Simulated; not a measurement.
# CuI: phonon calculation

CuI (P4/nmm, 4 atoms in the cell), computed with DFT, r2SCAN, PAW with the program's default frozen-core files, scalar-relativistic; harmonic phonons by finite displacements, no spin polarisation.

The structure derives from an entry of the Crystallography Open Database. It belongs to a series of runs on one base structure; here: zone-centre phonons by PAW under 4 GPa. Figures and captions count atoms from 1; the log counts them from 0 in places.

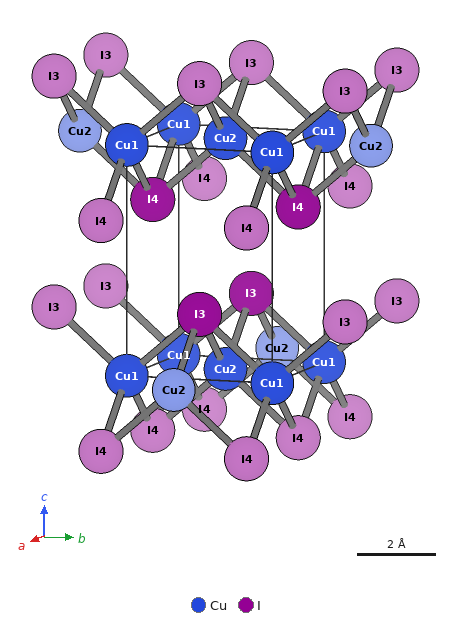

Fig. 1: The structure as given in the input (ball-and-stick view of the cell of the calculation, seen slightly off an axis; neighbours outside the cell are drawn fainter; atoms are numbered from 1 in the order of the input).

Input
```yaml
crystal:
  lattice:
    - [3.98138655072, 0.0, 0.0]
    - [0.0, 3.98138655072, 0.0]
    - [0.0, 0.0, 6.01258255095]
  atoms:
    - { symbol: Cu, position: [0.0, 0.0, 0.0] }
    - { symbol: Cu, position: [0.5, 0.5, 0.0] }
    - { symbol: I, position: [0.0, 0.5, 0.281882274392] }
    - { symbol: I, position: [0.5, 0.0, 0.718117725608] }
kpoints:
  mp_grid: { grid: [6, 6, 4] }
scf:
  occupations: { method: fixed }
hamiltonian:
  xc: r2scan
  pseudopotentials: { kind: paw }
phonons:
  supercell: [1, 1, 1]
```

Run on 1 thread of Intel Xeon (Granite Rapids), 64 GiB of memory available, shared host.

Launch command:
```bash
dft run input.yaml --threads 1 --pin off --max-ram 3072MiB --backend cpu --events-out ev --progress --plain --runs-dir out
```

Log
```
Engine: dft, x86_64-unknown-linux-gnu
Pseudopotentials: kind: paw
Pseudopotential: Cu, paw, valence charge 19, recommended cutoff 500 eV (meta_gga), Cu.paw
Pseudopotential: I, paw, valence charge 17, recommended cutoff 500 eV (meta_gga), I.paw
Functional definition: r2SCAN
  parameter k0 = 0.174
  parameter k1 = 0.065
  parameter a1 = 4.9479
  exchange = r2scan_x(k0 = k0, k1 = k1, a1 = a1)
  correlation = r2scan_c
Crystal: 4 atoms, lattice volume = 95.308 Å³
Basis set: ecut = 500 eV, 2405 PW (Γ), exchange–correlation on 150×150×225 points (125 copies of the dense FFT grid, shifted against one another)
Bands: 44, of which v1, the nominal top of the filled ones, is band 36 counted from 1 (35 counted from 0)
Symmetry: 16 space group operations
k-points: 30 of 144
Non-local potential: Cu, projectors of the file, l = 0: 3, l = 1: 2, l = 2: 3, l = 3: 1
Non-local potential: I, projectors of the file, l = 0: 2, l = 1: 2, l = 2: 2, l = 3: 2
PAW form: soft (Blöchl's): semilocal exchange-correlation on the pseudo side does not see the compensation charge
PAW frozen core: Cu, regenerated for the run's functional (the file was generated under x = pbe(κ = 0.804, μ = 0.2195149727645171), c = pbe(β = 0.06672455060314922))
PAW frozen core: I, regenerated for the run's functional (the file was generated under x = pbe(κ = 0.804, μ = 0.2195149727645171), c = pbe(β = 0.06672455060314922))
PAW one-centre angular grid: Cu, 590 points (default); XC on 160 Gauss nodes
PAW one-centre angular grid: I, 590 points (default); XC on 160 Gauss nodes
Initial density: superposition of atomic densities (neutral atoms: chi_scale 0, normalization atom), corrected by the library's trained network
Initial wavefunctions: pseudopotential atomic-orbital guess
Functional: x = r2scan, c = r2scan; τ floored in thin density (d = 2e-4 eV/Å³)
SCF iter   1: F=—  HF=-28319.157364 eV  |F-HF|=—  |Δ(HF+E_count)|=         —  Δρ=2.36e-2  dr2=3.03e-1  dr2_τ=4.09e-3  ethr=1.77e-3  ⟨swp⟩=5.0  Hψ=4524  notcnv=0  defer=163
preconditioner: auto → Resta (q_TF=auto, 2.604 Å⁻¹)  ε∞=6.0  [insulator: Δε(μ)=2.240 eV  Ē_g=10.234 eV  n_scr=28 (ndim 8)  ℏωp=22.8 eV  f_vac=0.103  ε∞_Penn≈6.0]
SCF iter   2: F=—  HF=-28319.154006 eV  |F-HF|=—  |Δ(HF+E_count)|=   3.36e-3  Δρ=1.18e-2  dr2=8.41e-2  dr2_τ=2.72e-3  ethr=4.20e-4  ⟨swp⟩=2.1  Hψ=2640  notcnv=0  defer=158
SCF iter   3: F=—  HF=-28319.120177 eV  |F-HF|=—  |Δ(HF+E_count)|=   3.38e-2  Δρ=5.02e-3  dr2=1.63e-2  dr2_τ=1.72e-4  ethr=1.17e-4  ⟨swp⟩=2.1  Hψ=2302  notcnv=0  defer=173
SCF iter   4: F=—  HF=-28319.117324 eV  |F-HF|=—  |Δ(HF+E_count)|=   2.85e-3  Δρ=5.93e-4  dr2=5.59e-4  dr2_τ=1.82e-5  ethr=2.27e-5  ⟨swp⟩=2.1  Hψ=1897  notcnv=0  defer=178
SCF iter   5: F=—  HF=-28319.117557 eV  |F-HF|=—  |Δ(HF+E_count)|=   2.33e-4  Δρ=2.26e-4  dr2=7.92e-5  dr2_τ=1.61e-6  ethr=7.76e-7  ⟨swp⟩=2.0  Hψ=1767  notcnv=0  defer=180
SCF iter   6: F=—  HF=-28319.117561 eV  |F-HF|=—  |Δ(HF+E_count)|=   3.81e-6  Δρ=1.18e-4  dr2=9.56e-6  dr2_τ=1.10e-7  ethr=1.10e-7  ⟨swp⟩=2.0  Hψ=1773  notcnv=0  defer=173
SCF iter   7: F=—  HF=-28319.117563 eV  |F-HF|=—  |Δ(HF+E_count)|=   2.13e-6  Δρ=2.15e-5  dr2=5.93e-7  dr2_τ=9.48e-9  ethr=1.33e-8  ⟨swp⟩=2.8  Hψ=1824  notcnv=0  defer=167
SCF iter   8: F=—  HF=-28319.117568 eV  |F-HF|=—  |Δ(HF+E_count)|=   4.68e-6  Δρ=5.49e-6  dr2=2.64e-8  dr2_τ=5.24e-10  ethr=8.23e-10  ⟨swp⟩=2.0  Hψ=1775  notcnv=0  defer=167
SCF iter   9: F=—  HF=-28319.117568 eV  |F-HF|=—  |Δ(HF+E_count)|=   2.03e-8  Δρ=1.11e-6  dr2=1.45e-9  dr2_τ=1.89e-11  ethr=3.67e-11  ⟨swp⟩=2.0  Hψ=1876  notcnv=0  defer=167
SCF iter  10: F=—  HF=-28319.117568 eV  |F-HF|=—  |Δ(HF+E_count)|=  6.91e-10  Δρ=3.47e-7  dr2=1.20e-10  dr2_τ=2.39e-12  ethr=2.01e-12  ⟨swp⟩=2.0  Hψ=2081  notcnv=0  defer=167
SCF iter  11: F=-28319.117568 eV  HF=-28319.117568 eV  |F-HF|=3.64e-12  |Δ(HF+E_count)|=  5.82e-11  Δρ=1.83e-7  dr2=2.40e-11  dr2_τ=5.86e-13  ethr=1.00e-12  ⟨swp⟩=13.4  Hψ=7318  notcnv=0
SCF 1 converged in 11 iterations: F = -28319.117568 eV  dr2 = 2.40e-11
  greatest PAW one-centre occupation: 1.000 electrons in one spin orbital (limit 2), on the Cu atom at site 1 (counted from 0), in its partial waves of l = 0
Initial density: handed on by an earlier stage of this run
Initial wavefunctions: those handed on with the density
iter 1 solved again at ethr=1.00e-12 eV; its pass at ethr=3.10e-3 eV (dr2=2.37e-11 eV) is discarded
SCF iter   1: F=—  HF=-28319.117568 eV  |F-HF|=—  |Δ(HF+E_count)|=         —  Δρ=1.83e-7  dr2=2.40e-11  dr2_τ=5.86e-13  ethr=1.00e-12  ⟨swp⟩=2.6  Hψ=4538  notcnv=0
preconditioner: auto → Resta (q_TF=auto, 2.604 Å⁻¹)  ε∞=6.1  [insulator: Δε(μ)=2.097 eV  Ē_g=10.062 eV  n_scr=28 (ndim 8)  ℏωp=22.8 eV  f_vac=0.107  ε∞_Penn≈6.1]
SCF iter   2: F=-28319.117568 eV  HF=-28319.117568 eV  |F-HF|=1.09e-11  |Δ(HF+E_count)|=  1.46e-11  Δρ=8.70e-8  dr2=6.94e-12  dr2_τ=9.69e-14  ethr=1.00e-12  ⟨swp⟩=4.0  Hψ=3875  notcnv=0
SCF 2 converged in 2 iterations: F = -28319.117568 eV  dr2 = 6.94e-12
Symmetry: 1 space group operations
k-points: 76 of 144 (time reversal used)
iter 1 solved again at ethr=4.46e-9 eV; its pass at ethr=3.10e-3 eV (dr2=3.21e-6 eV) is discarded
SCF iter   1: F=—  HF=-28319.117560 eV  |F-HF|=—  |Δ(HF+E_count)|=         —  Δρ=5.29e-5  dr2=4.43e-6  dr2_τ=2.22e-7  ethr=4.46e-9  ⟨swp⟩=4.0  Hψ=14125  notcnv=0  defer=378
SCF iter   2: F=—  HF=-28319.117559 eV  |F-HF|=—  |Δ(HF+E_count)|=   2.78e-7  Δρ=2.73e-5  dr2=1.13e-6  dr2_τ=3.21e-8  ethr=4.46e-9  ⟨swp⟩=2.0  Hψ=4187  notcnv=0  defer=379
SCF iter   3: F=—  HF=-28319.117559 eV  |F-HF|=—  |Δ(HF+E_count)|=   8.90e-8  Δρ=6.57e-6  dr2=7.50e-8  dr2_τ=2.81e-10  ethr=1.57e-9  ⟨swp⟩=2.0  Hψ=4430  notcnv=0  defer=384
SCF iter   4: F=—  HF=-28319.117559 eV  |F-HF|=—  |Δ(HF+E_count)|=  9.68e-10  Δρ=2.34e-6  dr2=5.18e-9  dr2_τ=9.44e-11  ethr=1.04e-10  ⟨swp⟩=2.0  Hψ=4467  notcnv=0  defer=384
SCF iter   5: F=—  HF=-28319.117559 eV  |F-HF|=—  |Δ(HF+E_count)|=   5.45e-9  Δρ=3.18e-6  dr2=5.78e-9  dr2_τ=4.33e-11  ethr=7.19e-12  ⟨swp⟩=2.0  Hψ=5744  notcnv=0  defer=384
SCF iter   6: F=—  HF=-28319.117559 eV  |F-HF|=—  |Δ(HF+E_count)|=   1.38e-9  Δρ=9.75e-7  dr2=5.98e-10  dr2_τ=5.85e-12  ethr=7.19e-12  ⟨swp⟩=2.0  Hψ=5766  notcnv=0  defer=384
SCF iter   7: F=—  HF=-28319.117559 eV  |F-HF|=—  |Δ(HF+E_count)|=  9.46e-11  Δρ=1.84e-7  dr2=3.68e-11  dr2_τ=3.27e-13  ethr=1.00e-12  ⟨swp⟩=2.0  Hψ=4047  notcnv=0  defer=384
SCF iter   8: F=—  HF=-28319.117559 eV  |F-HF|=—  |Δ(HF+E_count)|=  2.18e-11  Δρ=2.27e-7  dr2=3.06e-11  dr2_τ=1.88e-13  ethr=1.00e-12  ⟨swp⟩=6.0  Hψ=14172  notcnv=0
SCF iter   9: F=-28319.117559 eV  HF=-28319.117559 eV  |F-HF|=3.64e-12  |Δ(HF+E_count)|=  1.82e-11  Δρ=3.18e-8  dr2=7.93e-13  dr2_τ=1.42e-14  ethr=1.00e-12  ⟨swp⟩=5.0  Hψ=14209  notcnv=0
SCF 3 converged in 9 iterations: F = -28319.117559 eV  dr2 = 7.93e-13
Symmetry: 2 space group operations
k-points: 47 of 144 (time reversal used)
iter 1 solved again at ethr=4.40e-9 eV; its pass at ethr=3.10e-3 eV (dr2=3.17e-6 eV) is discarded
SCF iter   1: F=—  HF=-28319.117554 eV  |F-HF|=—  |Δ(HF+E_count)|=         —  Δρ=4.77e-5  dr2=2.01e-6  dr2_τ=1.38e-7  ethr=4.40e-9  ⟨swp⟩=3.0  Hψ=8683  notcnv=0  defer=279
preconditioner: auto → Resta (q_TF=auto, 2.604 Å⁻¹)  ε∞=6.1  [insulator: Δε(μ)=2.096 eV  Ē_g=10.061 eV  n_scr=28 (ndim 8)  ℏωp=22.8 eV  f_vac=0.107  ε∞_Penn≈6.1]
SCF iter   2: F=—  HF=-28319.117555 eV  |F-HF|=—  |Δ(HF+E_count)|=   6.04e-7  Δρ=2.52e-5  dr2=4.84e-7  dr2_τ=1.80e-8  ethr=2.79e-9  ⟨swp⟩=2.0  Hψ=2729  notcnv=0  defer=279
SCF iter   3: F=—  HF=-28319.117555 eV  |F-HF|=—  |Δ(HF+E_count)|=   1.87e-8  Δρ=2.27e-5  dr2=3.78e-7  dr2_τ=5.32e-9  ethr=6.72e-10  ⟨swp⟩=2.1  Hψ=3467  notcnv=0  defer=279
SCF iter   4: F=—  HF=-28319.117555 eV  |F-HF|=—  |Δ(HF+E_count)|=   5.03e-8  Δρ=4.54e-6  dr2=1.73e-8  dr2_τ=1.67e-10  ethr=5.24e-10  ⟨swp⟩=2.0  Hψ=2636  notcnv=0  defer=279
SCF iter   5: F=—  HF=-28319.117555 eV  |F-HF|=—  |Δ(HF+E_count)|=   4.72e-9  Δρ=1.64e-6  dr2=2.21e-9  dr2_τ=8.71e-11  ethr=2.40e-11  ⟨swp⟩=2.0  Hψ=2776  notcnv=0  defer=279
SCF iter   6: F=—  HF=-28319.117555 eV  |F-HF|=—  |Δ(HF+E_count)|=  1.27e-10  Δρ=5.17e-7  dr2=2.64e-10  dr2_τ=3.22e-12  ethr=3.07e-12  ⟨swp⟩=2.1  Hψ=2705  notcnv=0  defer=279
SCF iter   7: F=—  HF=-28319.117555 eV  |F-HF|=—  |Δ(HF+E_count)|=  1.42e-10  Δρ=2.67e-7  dr2=6.20e-11  dr2_τ=6.89e-13  ethr=1.00e-12  ⟨swp⟩=1.0  Hψ=1944  notcnv=0  defer=279
SCF iter   8: F=-28319.117555 eV  HF=-28319.117555 eV  |F-HF|=1.09e-11  |Δ(HF+E_count)|=  1.46e-11  Δρ=7.71e-8  dr2=4.46e-12  dr2_τ=5.27e-14  ethr=1.00e-12  ⟨swp⟩=5.1  Hψ=9463  notcnv=0
SCF 4 converged in 8 iterations: F = -28319.117555 eV  dr2 = 4.46e-12
iter 1 solved again at ethr=1.71e-12 eV; its pass at ethr=3.10e-3 eV (dr2=1.23e-9 eV) is discarded
SCF iter   1: F=—  HF=-28319.117552 eV  |F-HF|=—  |Δ(HF+E_count)|=         —  Δρ=1.44e-6  dr2=5.72e-10  dr2_τ=5.91e-9  ethr=1.71e-12  ⟨swp⟩=3.0  Hψ=8919  notcnv=0  defer=230
preconditioner: auto → Resta (q_TF=auto, 2.604 Å⁻¹)  ε∞=6.1  [insulator: Δε(μ)=2.099 eV  Ē_g=10.063 eV  n_scr=28 (ndim 8)  ℏωp=22.8 eV  f_vac=0.108  ε∞_Penn≈6.1]
SCF iter   2: F=—  HF=-28319.117552 eV  |F-HF|=—  |Δ(HF+E_count)|=   1.03e-9  Δρ=7.20e-7  dr2=1.47e-10  dr2_τ=4.86e-12  ethr=1.00e-12  ⟨swp⟩=2.0  Hψ=3227  notcnv=0  defer=230
SCF iter   3: F=—  HF=-28319.117552 eV  |F-HF|=—  |Δ(HF+E_count)|=  9.82e-11  Δρ=4.85e-7  dr2=1.30e-10  dr2_τ=1.24e-12  ethr=1.00e-12  ⟨swp⟩=2.0  Hψ=2427  notcnv=0  defer=230
SCF iter   4: F=—  HF=-28319.117552 eV  |F-HF|=—  |Δ(HF+E_count)|=  1.82e-11  Δρ=1.08e-7  dr2=1.03e-11  dr2_τ=1.24e-13  ethr=1.00e-12  ⟨swp⟩=2.0  Hψ=2269  notcnv=0  defer=230
SCF iter   5: F=-28319.117552 eV  HF=-28319.117552 eV  |F-HF|=7.28e-12  |Δ(HF+E_count)|=  7.28e-12  Δρ=4.32e-8  dr2=2.24e-12  dr2_τ=2.30e-14  ethr=1.00e-12  ⟨swp⟩=5.6  Hψ=7851  notcnv=0
SCF 5 converged in 5 iterations: F = -28319.117552 eV  dr2 = 2.24e-12
SCF converged after 2 iterations
Free energy (F): -28319.117568 eV
Harris-Foulkes:  -28319.117568 eV  (|F-HF|=1.09e-11)
Internal energy: -28319.117568 eV  (E = F + TS)
E sigma→0 (E₀):  -28319.117568 eV
Fermi energy:    10.179894 eV
--- Per-component energies (eV) ---
  E_band       = -1673.268829
  E_kinetic    = 981.167071
  E_local      = -15627.380433  (includes V_loc(G=0)·N_el)
  E_nonlocal   = 637.688708
  E_hartree    = 7354.327932
  E_xc         = -406.825268
  E_vxc        = -523.801095  (∫ρ·V_xc dr)
  E_paw        = -13058.317495  (= ΣΔE_a)
  E_vpaw       = -1882.740650  (= ΣTr[D̂ρ^β])
  E_aug_tail   = 0.000256  (compensation charges beyond the density's cutoff)
  E_vtau       = 33.141382  (kinetic-family band-sum trace: ∫τ·v_τ [+ j·A + Jᵃ·Aᵃ] dr)
  E_ewald      = -8199.322227
  E_core_change = -0.456110  (= ΣΔE_core)
  E_smearing   = -0.000000  (= −TS)
  E_closure    = -0.000000  (closes the sum)
  Σ components = -28319.117568   (vs F -28319.117568, Δ=0.00e0)
--- Forces (eV/Å), atoms counted from 1 ---
  atom   1  Cu     0.00000000     0.00000000    -0.00000000
  atom   2  Cu     0.00000000     0.00000000    -0.00000000
  atom   3  I      0.00000000     0.00000000     0.00096008
  atom   4  I     -0.00000000     0.00000000    -0.00096008
  max |Σ_I F_I| component: 4.16e-17 eV/Å
--- Band table (eV; the first three rows and the last of 30) ---
  k-point 0: bands = ["-105.5025", "-105.5003", "-61.3829", "-61.3829", "-61.3662", "-61.3662", "-61.3558", "-61.3527", "-36.5816", "-36.5811", "-36.5764", "-36.5764", "-36.5744", "-36.5744", "-36.5349", "-36.5340", "-36.5272", "-36.5262", "-4.8246", "-3.7084", "3.5025", "6.0610", "6.1788", "6.1788", "6.3902", "6.3902", "7.1019", "7.8133", "7.9968", "8.3976", "8.4744", "8.4744", "8.7738", "9.0416", "10.1799", "10.1799", "12.2771", "13.5014", "13.8114", "15.1930", "15.1930", "15.7004", "19.2060", "19.6816"]
  k-point 1: bands = ["-105.5025", "-105.5003", "-61.3829", "-61.3829", "-61.3662", "-61.3662", "-61.3558", "-61.3527", "-36.5817", "-36.5810", "-36.5763", "-36.5763", "-36.5745", "-36.5745", "-36.5348", "-36.5341", "-36.5272", "-36.5262", "-4.6878", "-3.9059", "3.8841", "5.7022", "5.9951", "5.9951", "6.6472", "6.6472", "7.1020", "7.8686", "8.0086", "8.3975", "8.5387", "8.5387", "8.6953", "8.7738", "9.8657", "9.8657", "13.1078", "13.6524", "14.0885", "15.1057", "15.7355", "15.7355", "17.3984", "20.3129"]
  k-point 2: bands = ["-105.5025", "-105.5003", "-61.3829", "-61.3829", "-61.3662", "-61.3662", "-61.3558", "-61.3527", "-36.5817", "-36.5810", "-36.5762", "-36.5762", "-36.5746", "-36.5746", "-36.5346", "-36.5343", "-36.5271", "-36.5263", "-4.3384", "-4.3136", "4.7002", "4.8923", "5.9023", "5.9023", "6.8184", "6.8184", "7.1022", "7.9334", "8.0207", "8.3975", "8.4441", "8.6509", "8.6509", "8.7738", "9.5195", "9.5195", "13.9698", "14.2458", "14.3907", "14.4609", "15.8821", "16.4101", "16.4101", "19.6047"]
  k-point 29: bands = ["-105.5014", "-105.5014", "-61.3845", "-61.3845", "-61.3648", "-61.3648", "-61.3543", "-61.3543", "-36.5804", "-36.5804", "-36.5766", "-36.5766", "-36.5750", "-36.5750", "-36.5317", "-36.5317", "-36.5274", "-36.5274", "-3.5819", "-3.5819", "4.4310", "4.4310", "5.1378", "5.1378", "5.8141", "5.8141", "7.4572", "7.4572", "7.7356", "7.7356", "8.0571", "8.0571", "8.1958", "8.1958", "8.9939", "8.9939", "14.7122", "14.7122", "14.9761", "14.9761", "16.5341", "16.5341", "16.7166", "16.7166"]
--- Phonons: 3 displaced members + reference (amplitude 0.0025 Å, Σ member SCF iterations 22) ---
  symmetry images taken by strict's conditions (phonons.symmetry_images: auto; settled by no image being taken that strict refuses)
  ASR residual: 2.009e-4 → 0.000e0 eV/Å²; symmetrization residual: 1.565e-4 eV/Å²
  largest component of a force at the reference: 9.6e-4 eV/Å
  ASR residual per site (eV/Å²): 2.01e-4 2.01e-4 2.60e-5 2.60e-5
  Γ frequencies (cm⁻¹): 0.00 0.00 0.00 25.85 25.85 106.60 106.60 119.74 140.69 140.69 148.01 166.34
  density of states and harmonic sums: on the 16×16×10 q-mesh, interpolated from the force constants of a 1×1×1 supercell (no non-analytic term)
  largest difference from the sums on the solved wave vectors: F 4.34e-1 eV, S 6.45e-4 and C_V 2.11e-4 eV/K
  zero-point energy: 0.070631 eV/cell   skipped modes (ω ≤ 0): 150, of them read as no rigid motion or as one in doubt: 147 (5.523e-1 modes/cell left out, lowest -55.36 cm⁻¹)   left out of the sums: 4.61e-2 of the cell's modes: C_V's classical limit lies that fraction below 3 k_B per atom; for a crystal, a wire or a layer, F and S can be off by more, and a phonons.interpolated_qmesh denser along its periods is the remedy for the sampling
```

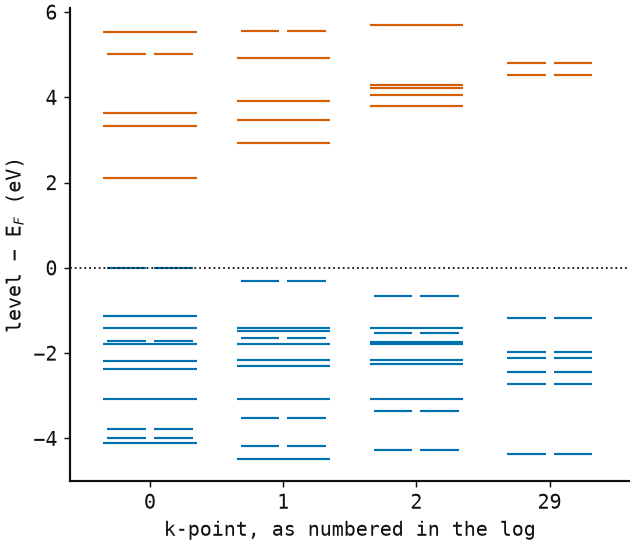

Fig. 2: Kohn–Sham levels near the Fermi level (dotted) at the few k-points that the log prints; levels within 0.02 eV of each other stand side by side. Among these points the highest filled and lowest empty levels are 2.10 eV apart, which is the gap on the mesh.

Key numbers

| quantity | value |
| --- | --- |
| outcome | converged |
| space group (tolerance 0.01 Å) | P4/nmm (129) |
| electrons treated | 72 |
| free energy | −28319.1176 eV |
| Fermi energy | 10.180 eV |
| gap on the k-point mesh | 2.10 eV |
| largest force (length of the vector) | 0.001 eV/Å |
| wall time | 69 s |
| peak memory | 0.86 GiB |
